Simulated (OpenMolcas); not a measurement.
Multiconfigurational calculation, with input and output: Ni³⁺

Ni³⁺, among 6 point charges of −1 e at 2.02 Å, trigonal antiprism (D3d), axial distortion 0.95, whose field is part of the energies. Computed at this level: state-averaged CASSCF, active space 7 electrons in the shell 3d, basis ANO-RCC-VTZP, DKH2 scalar Hamiltonian, spin-orbit coupling by RASSI with atomic mean-field integrals (OpenMolcas).

Input file:
```
&GATEWAY
Coord
1

Ni 0.0 0.0 0.0
Basis=ANO-RCC-VTZP
Group=XYZ
NoMove
AngMom=0.0 0.0 0.0
AMFI
XField
3 Angstrom 0
0.000000 1.591756 1.243669 -1.000000
1.378501 -0.795878 1.243669 -1.000000
1.378501 0.795878 -1.243669 -1.000000
&SEWARD
&RASSCF
FileOrb=start.orb
Symmetry=1
Spin=4
nActEl=7 0 0
Inactive=3 6
Ras2=5 0
CIRoot=10 10 1
SDav=10
CIMx=300
Iter=120 100
PrWF=0.3
OrbListing=Nothing
MaxOrb=0
>>> COPY $Project.JobIph JOB001
&RASSCF
FileOrb=start.orb
Symmetry=1
Spin=2
nActEl=7 0 0
Inactive=3 6
Ras2=5 0
CIRoot=40 40 1
SDav=40
CIMx=300
Iter=120 100
PrWF=0.3
OrbListing=Nothing
MaxOrb=0
>>> COPY $Project.JobIph JOB002
&RASSI
NrOfJobIphs=2 10 40
1 2 3 4 5 6 7 8 9 10
1 2 3 4 5 6 7 8 9 10 11 12 13 14 15 16 17 18 19 20 21 22 23 24 25 26 27
28 29 30 31 32 33 34 35 36 37 38 39 40
IphNames
JOB001
JOB002
EJob
SpinOrbit
DIPRint=1.0
SOCoupling=1000.0
Subsets=2
Property=9
'ANGMOM' 1 'ANGMOM' 2 'ANGMOM' 3 'MLTPL  1' 1 'MLTPL  1' 2 'MLTPL  1' 3
'AMFI' 1 'AMFI' 2 'AMFI' 3
SOProperty=3
'ANGMOM' 1 'ANGMOM' 2 'ANGMOM' 3
```

The file start.orb holds starting orbitals from an earlier step. A driver script formed the levels outside the program, from RASSI's spin-orbit matrix and the active-space energies, averaged over the components of each term or state.

Run as:
```bash
OMP_NUM_THREADS=1 MOLCAS_MEM=1689 MOLCAS_PROJECT=a pymolcas a.inp > a.log  # once for each step of the input, in one work folder
```

Log (extracts):
```
--- SEWARD ---
Basis set label: NI.ANO-RCC...6S5P3D2F1G.

      Electronic valence basis set:
      ------------------
      Associated Effective Charge  28.000000 au
      Associated Actual Charge     28.000000 au
      Nuclear Model: Point charge

      Shell  nPrim  nBasis  Cartesian Spherical Contaminant
         s      21       6        X
         p      15       5        X
         d      10       3                 X
         f       6       2                 X
         g       4       1                 X
                  Relativistic Douglas-Kroll-Hess integrals:
                    - DKH order of Hamiltonian: 2
                    - DKH order of Properties : 0
                  Atomic mean-field integrals
--- RASSCF ---
Wave function specifications:
      -----------------------------

      Number of closed shell electrons          18
      Number of electrons in active shells       7
      Max number of holes in RAS1 space          0
      Max nr of electrons in RAS3 space          0
      Number of inactive orbitals                9
      Number of active orbitals                  5
      Number of secondary orbitals              45
      Spin quantum number                      1.5
      State symmetry                             1
Orbital specifications:
      -----------------------

      Symmetry species                           1   2
                                                ag  au
      Frozen orbitals                            0   0
      Inactive orbitals                          3   6
      Active orbitals                            5   0
      RAS1 orbitals                              0   0
      RAS2 orbitals                              5   0
      RAS3 orbitals                              0   0
      Secondary orbitals                        22  23
      Deleted orbitals                           0   0
      Number of basis functions                 30  29
      Number of CSFs                            10
      Number of root(s) required                10
      Iter CI   SX   CI       RASSCF       Energy    max ROT     max BLB   max BLB  Level Ln srch  Step   QN
          iter iter root      energy       change     param      element    value   shift minimum  type update
 Nr of preliminary CI iterations:   1
      Total energies have been shifted. Add                -1000.00 au
        1   1    9    0  -521.24178937    0.00E+00  -1.68E-01*   5  13 1  6.34E-01*  0.00   0.00    SX    NO
        2   1   10    0  -521.60530809   -3.64E-01* -5.07E-02    4  10 2  4.09E-01*  0.00   0.00    SX    NO
        3   1   10    0  -521.65964977   -5.43E-02*  5.14E-02    6  12 2 -2.22E-01*  0.00   0.00    SX    NO
        4   1   10    0  -521.67990913   -2.03E-02* -3.61E-02    4  10 2  1.65E-01*  0.00   0.00    SX    NO
        5   1   10    0  -521.68863847   -8.73E-03* -1.43E-02    6  12 2 -1.18E-01*  0.00   0.58    LS   YES
        6   1    9    0  -521.69907452   -1.04E-02* -1.80E-03    6  14 1  6.89E-03*  0.00   1.07    QN   YES
        7   1    7    0  -521.69913322   -5.87E-05*  3.85E-05    4  10 2  4.00E-04*  0.00   0.98    QN   YES
        8   1    5    0  -521.69913332   -9.47E-08*  4.64E-06    4  10 2  5.36E-05   0.00   1.09    QN   YES
        9   1    4    0  -521.69913332   -1.55E-09  -5.64E-07    3  11 1 -1.87E-06   0.00   1.04    QN   YES
      Convergence after  9 iterations
       10   1    4    0  -521.69913332   -3.87E-12  -5.64E-07    6  12 2 -1.72E-07   0.00   1.04    QN   YES
      Natural orbitals and occupation numbers for root  1
      sym 1:   1.030519   1.969481   1.969481   1.030519   1.000000
      Natural orbitals and occupation numbers for root  2
      sym 1:   1.968828   1.000000   1.031172   1.031172   1.968828
      Natural orbitals and occupation numbers for root  3
      sym 1:   1.031173   1.000000   1.968827   1.031173   1.968827
::    RASSCF root number  1 Total energy:  -1521.73178642
::    RASSCF root number  2 Total energy:  -1521.73168450
::    RASSCF root number  3 Total energy:  -1521.73168450
::    RASSCF root number  4 Total energy:  -1521.72844156
::    RASSCF root number  5 Total energy:  -1521.72701870
::    RASSCF root number  6 Total energy:  -1521.72701870
::    RASSCF root number  7 Total energy:  -1521.72228035
::    RASSCF root number  8 Total energy:  -1521.63343545
::    RASSCF root number  9 Total energy:  -1521.62899150
::    RASSCF root number 10 Total energy:  -1521.62899150
--- RASSCF ---
Wave function specifications:
      -----------------------------

      Number of closed shell electrons          18
      Number of electrons in active shells       7
      Max number of holes in RAS1 space          0
      Max nr of electrons in RAS3 space          0
      Number of inactive orbitals                9
      Number of active orbitals                  5
      Number of secondary orbitals              45
      Spin quantum number                      0.5
      State symmetry                             1
Orbital specifications:
      -----------------------

      Symmetry species                           1   2
                                                ag  au
      Frozen orbitals                            0   0
      Inactive orbitals                          3   6
      Active orbitals                            5   0
      RAS1 orbitals                              0   0
      RAS2 orbitals                              5   0
      RAS3 orbitals                              0   0
      Secondary orbitals                        22  23
      Deleted orbitals                           0   0
      Number of basis functions                 30  29
      Number of CSFs                            40
      Number of root(s) required                40
      Iter CI   SX   CI       RASSCF       Energy    max ROT     max BLB   max BLB  Level Ln srch  Step   QN
          iter iter root      energy       change     param      element    value   shift minimum  type update
 Nr of preliminary CI iterations:   1
      Total energies have been shifted. Add                -1000.00 au
        1   1    8    0  -521.55679819    0.00E+00   5.74E-03    4  12 1 -1.50E-02*  0.00   0.00    SX    NO
        2   1    9    0  -521.55705844   -2.60E-04*  2.30E-03    4  10 2 -1.30E-02*  0.00   0.00    SX    NO
        3   1    9    0  -521.55710081   -4.24E-05*  1.84E-03    4  10 2  7.91E-03*  0.00   0.00    SX    NO
        4   1    9    0  -521.55712304   -2.22E-05* -1.36E-03    5  11 2 -6.24E-03*  0.00   0.00    SX    NO
        5   1    8    0  -521.55713560   -1.26E-05* -5.80E-04    5  11 2  4.64E-03*  0.00   0.57    LS   YES
        6   1    5    0  -521.55715181   -1.62E-05* -3.18E-06    4  17 1  1.75E-05   0.00   1.00    QN   YES
        7   1    4    0  -521.55715181   -7.11E-10   4.51E-07    3  11 1  4.87E-06   0.00   1.15    QN   YES
      Convergence after  7 iterations
        8   1    4    0  -521.55715181   -1.55E-11   4.51E-07    6  12 2 -2.16E-07   0.00   1.15    QN   YES
      Natural orbitals and occupation numbers for root  1
      sym 1:   1.570918   1.083093   1.604511   1.310900   1.430578
      Natural orbitals and occupation numbers for root  2
      sym 1:   1.544105   1.079214   1.440519   1.316820   1.619341
      Natural orbitals and occupation numbers for root  3
      sym 1:   1.523011   1.243902   1.466174   1.243902   1.523011
::    RASSCF root number  1 Total energy:  -1521.63072533
::    RASSCF root number  2 Total energy:  -1521.63072533
::    RASSCF root number  3 Total energy:  -1521.63069502
::    RASSCF root number  4 Total energy:  -1521.63006199
::    RASSCF root number  5 Total energy:  -1521.63006199
::    RASSCF root number  6 Total energy:  -1521.62936729
::    RASSCF root number  7 Total energy:  -1521.62936729
::    RASSCF root number  8 Total energy:  -1521.62928168
::    RASSCF root number  9 Total energy:  -1521.62861683
::    RASSCF root number 10 Total energy:  -1521.60005559
::    RASSCF root number 11 Total energy:  -1521.59973070
::    RASSCF root number 12 Total energy:  -1521.59973070
::    RASSCF root number 13 Total energy:  -1521.59887029
::    RASSCF root number 14 Total energy:  -1521.59887029
::    RASSCF root number 15 Total energy:  -1521.59797860
::    RASSCF root number 16 Total energy:  -1521.59746381
::    RASSCF root number 17 Total energy:  -1521.59746381
::    RASSCF root number 18 Total energy:  -1521.59662225
::    RASSCF root number 19 Total energy:  -1521.59438677
::    RASSCF root number 20 Total energy:  -1521.59438677
::    RASSCF root number 21 Total energy:  -1521.59393311
::    RASSCF root number 22 Total energy:  -1521.59319659
::    RASSCF root number 23 Total energy:  -1521.59319659
::    RASSCF root number 24 Total energy:  -1521.58598384
::    RASSCF root number 25 Total energy:  -1521.58598384
::    RASSCF root number 26 Total energy:  -1521.58434923
::    RASSCF root number 27 Total energy:  -1521.58434923
::    RASSCF root number 28 Total energy:  -1521.58344210
::    RASSCF root number 29 Total energy:  -1521.49990791
::    RASSCF root number 30 Total energy:  -1521.49990790
--- RASSI ---
SPIN-FREE ENERGIES:
  (Shifted by EMIN (a.u.) =      -1521.7317864241)

 SF State       Relative EMIN(au)   Rel lowest level(eV)    D:o, cm**(-1)      L_eff

     1             0.0000000000        0.0000000000              0.0000         3.0
     2             0.0001019260        0.0027735465             22.3702         3.0
     3             0.0001019260        0.0027735465             22.3702         3.0
     4             0.0033448631        0.0910183623            734.1126         3.0
     5             0.0047677195        0.1297362568           1046.3935         3.0
     6             0.0047677205        0.1297362851           1046.3937         3.0
     7             0.0095060723        0.2586734062           2086.3417         3.0
     8             0.0983509714        2.6762662712          21585.5432         1.0
    11             0.1010610900        2.7500123542          22180.3455         4.0
    12             0.1010610909        2.7500123777          22180.3457         4.0
    13             0.1010914083        2.7508373576          22186.9996         4.0
    14             0.1017244303        2.7680627648          22325.9319         4.0
    15             0.1017244303        2.7680627648          22325.9319         4.0
    16             0.1024191316        2.7869665493          22478.4012         4.0
    17             0.1024191316        2.7869665493          22478.4012         4.0
    18             0.1025047451        2.7892962123          22497.1912         4.0
     9             0.1027949205        2.7971922853          22560.8773         1.0
    10             0.1027949213        2.7971923074          22560.8775         1.0
    19             0.1031695960        2.8073877262          22643.1091         4.0
    20             0.1317308303        3.5845785042          28911.5754         4.7
    21             0.1320557217        3.5934192504          28982.8808         4.2
    22             0.1320557217        3.5934192504          28982.8808         4.2
    23             0.1329161329        3.6168322318          29171.7193         4.4
    24             0.1329161344        3.6168322706          29171.7196         4.4
    25             0.1338078204        3.6410962826          29367.4220         3.8
    26             0.1343226094        3.6551044062          29480.4052         4.2
    27             0.1343226104        3.6551044321          29480.4054         4.2
    28             0.1351641748        3.6780045659          29665.1074         5.0
    29             0.1373996508        3.7388349688          30155.7377         4.9
    30             0.1373996508        3.7388349688          30155.7377         4.9
    31             0.1378533122        3.7511797239          30255.3049         3.6
    32             0.1385898388        3.7712216322          30416.9538         4.4
    33             0.1385898388        3.7712216322          30416.9538         4.4
    34             0.1458025817        3.9674903674          31999.9679         2.1
    35             0.1458025826        3.9674903914          31999.9681         2.1
    36             0.1474371929        4.0119704025          32358.7236         2.1
    37             0.1474371942        4.0119704377          32358.7238         2.1
    38             0.1483443194        4.0366545718          32557.8148         2.1
    39             0.2318785186        6.3097359317          50891.4524         3.0
    40             0.2318785192        6.3097359489          50891.4525         3.0
Eigenvalues of complex Hamiltonian:
   -----------------------------------
  (Shifted by EMIN (a.u.) =      -1521.7317864241)

 SO State       Relative EMIN(au)   Rel lowest level(eV)    D:o, cm**(-1)     J-value

     1            -0.0048269895        0.0000000000              0.0000         3.4
     2            -0.0048269895        0.0000000000              0.0000         3.4
     3            -0.0037711347        0.0287312724            231.7333         3.0
     4            -0.0037711347        0.0287312724            231.7333         3.0
     5            -0.0037274174        0.0299208789            241.3282         3.6
     6            -0.0037274174        0.0299208789            241.3282         3.6
     7            -0.0018616417        0.0806912237            650.8186         3.3
     8            -0.0018616417        0.0806912237            650.8186         3.3
     9            -0.0012147447        0.0982941881            792.7961         3.8
    10            -0.0012147447        0.0982941881            792.7961         3.8
    11             0.0015365461        0.1731606245           1396.6346         2.4
    12             0.0015365461        0.1731606245           1396.6346         2.4
    13             0.0035334852        0.2275001056           1834.9121         2.7
    14             0.0035334852        0.2275001056           1834.9121         2.7
    15             0.0038010458        0.2347807997           1893.6349         3.0
    16             0.0038010458        0.2347807997           1893.6349         3.0
    17             0.0039534859        0.2389289065           1927.0916         2.9
    18             0.0039534859        0.2389289065           1927.0916         2.9
    19             0.0063632784        0.3045026994           2455.9799         2.0
    20             0.0063632784        0.3045026994           2455.9799         2.0
    21             0.0070430747        0.3230009017           2605.1780         1.8
    22             0.0070430747        0.3230009017           2605.1780         1.8
    23             0.0070571029        0.3233826268           2608.2568         2.3
    24             0.0070571029        0.3233826268           2608.2568         2.3
    25             0.0118969552        0.4550817172           3670.4816         1.8
    26             0.0118969552        0.4550817172           3670.4816         1.8
    27             0.0124517438        0.4701782857           3792.2436         1.8
    28             0.0124517438        0.4701782857           3792.2436         1.8
    29             0.0973301170        2.7798364826          22420.8933         1.7
    30             0.0973301170        2.7798364826          22420.8933         1.7
    31             0.0973559673        2.7805399049          22426.5668         2.3
    32             0.0973559673        2.7805399049          22426.5668         2.3
    33             0.0981313461        2.8016390357          22596.7427         4.3
    34             0.0981313461        2.8016390357          22596.7427         4.3
    35             0.0987199179        2.8176548901          22725.9193         3.8
    36             0.0987199179        2.8176548901          22725.9193         3.8
    37             0.0996773303        2.8437074102          22936.0471         3.8
    38             0.0996773303        2.8437074102          22936.0471         3.8
    39             0.0997439958        2.8455214704          22950.6784         2.5
    40             0.0997439958        2.8455214704          22950.6784         2.5
    41             0.1007246188        2.8722055809          23165.9003         3.3
Weights of the five most important spin-orbit-free states for each spin-orbit state.

 SO State  Total energy (au)           Spin-free states, spin, and weights
 -------------------------------------------------------------------------------------------------------
    1        -0.004827       2 1.5  0.3260    3 1.5  0.3260    1 1.5  0.2884    4 1.5  0.0330    5 1.5  0.0121
    2        -0.004827       2 1.5  0.3260    3 1.5  0.3260    1 1.5  0.2884    4 1.5  0.0330    5 1.5  0.0121
    3        -0.003771       1 1.5  0.5794    4 1.5  0.1766    3 1.5  0.0731    2 1.5  0.0731    5 1.5  0.0468
    4        -0.003771       1 1.5  0.5794    4 1.5  0.1766    3 1.5  0.0731    2 1.5  0.0731    5 1.5  0.0468
    5        -0.003727       2 1.5  0.3721    3 1.5  0.3721    4 1.5  0.0814    6 1.5  0.0726    5 1.5  0.0726
    6        -0.003727       2 1.5  0.3721    3 1.5  0.3721    4 1.5  0.0814    6 1.5  0.0726    5 1.5  0.0726
    7        -0.001862       3 1.5  0.2406    2 1.5  0.2406    4 1.5  0.2210    5 1.5  0.0894    6 1.5  0.0894
    8        -0.001862       3 1.5  0.2406    2 1.5  0.2406    4 1.5  0.2210    5 1.5  0.0894    6 1.5  0.0894
    9        -0.001215       1 1.5  0.2100    6 1.5  0.1891    5 1.5  0.1891    3 1.5  0.1753    2 1.5  0.1753
   10        -0.001215       1 1.5  0.2100    6 1.5  0.1891    5 1.5  0.1891    3 1.5  0.1753    2 1.5  0.1753
   11         0.001537       1 1.5  0.2767    2 1.5  0.2576    3 1.5  0.2576    4 1.5  0.1165    5 1.5  0.0430
   12         0.001537       1 1.5  0.2767    2 1.5  0.2576    3 1.5  0.2576    4 1.5  0.1165    5 1.5  0.0430
```

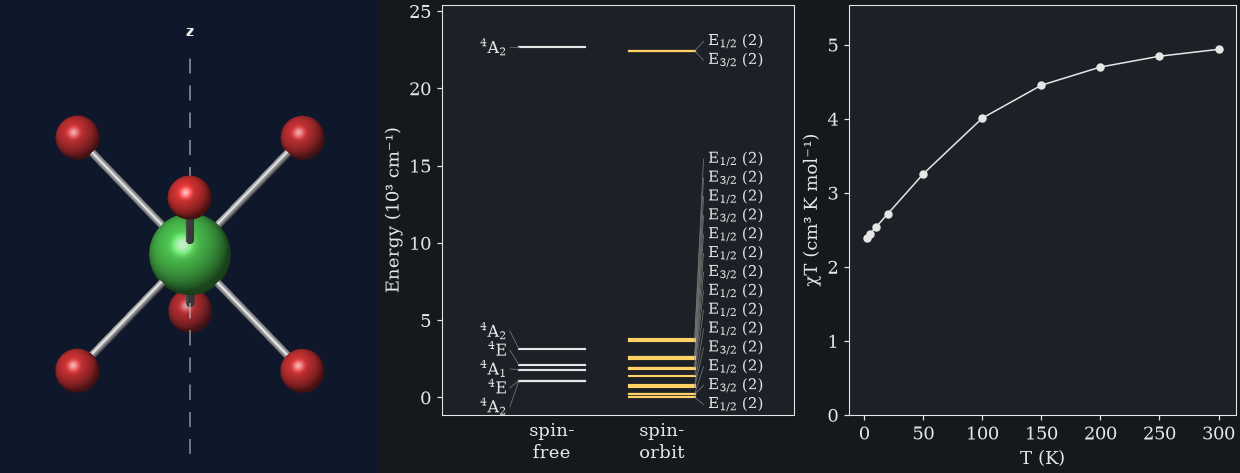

Figure 1. Ni³⁺ (3d⁷) among 6 point charges of −1 e at 2.02 Å, arranged as: trigonal antiprism (D3d), axial distortion 0.95, with its levels and susceptibility. Labels give the representation in O, Td, D4 or D3 as the site allows (double group for half-integer spin) where it could be assigned and, in brackets, the degeneracy; spin-free states, where drawn, share the zero of the spin-orbit levels. Powder susceptibility by Van Vleck's formula. The ground level is E₁/₂, a Kramers doublet, 100 % from states of spin multiplicity 4. Its principal g values are 4.14, 4.14 and 6.41. The next level lies at 232 cm⁻¹ (E₃/₂). The lowest spin-free state is ⁴A₂, from the free-ion F term; of the same spin there follow at 22 cm⁻¹ (⁴E), 734 cm⁻¹ (⁴A₁) and 1,050 cm⁻¹ (⁴E) above it. χT is 2.39 cm³ K mol⁻¹ at 2 K and 4.94 at 300 K, an effective moment of 6.28 μB.

Results in brief:

| quantity | value |
| --- | --- |
| outcome | converged |
| energy of the lowest spin-free term | −1521.73179 hartree |
| energy of the lowest spin-orbit level | −1521.73661 hartree |
| largest spread among components of a term | 0.0 cm⁻¹ |
| hardware | 1 thread of Arm Neoverse V1, 24 GiB of memory available, shared host |
| wall time | 10 s |

Notes:

Without dynamic correlation the splittings between terms come out too large, often by 20 to 50 %. Limits: point charges lack covalency, field too small at true ligand charges; small active space favours high spin, ground spin may be wrong.
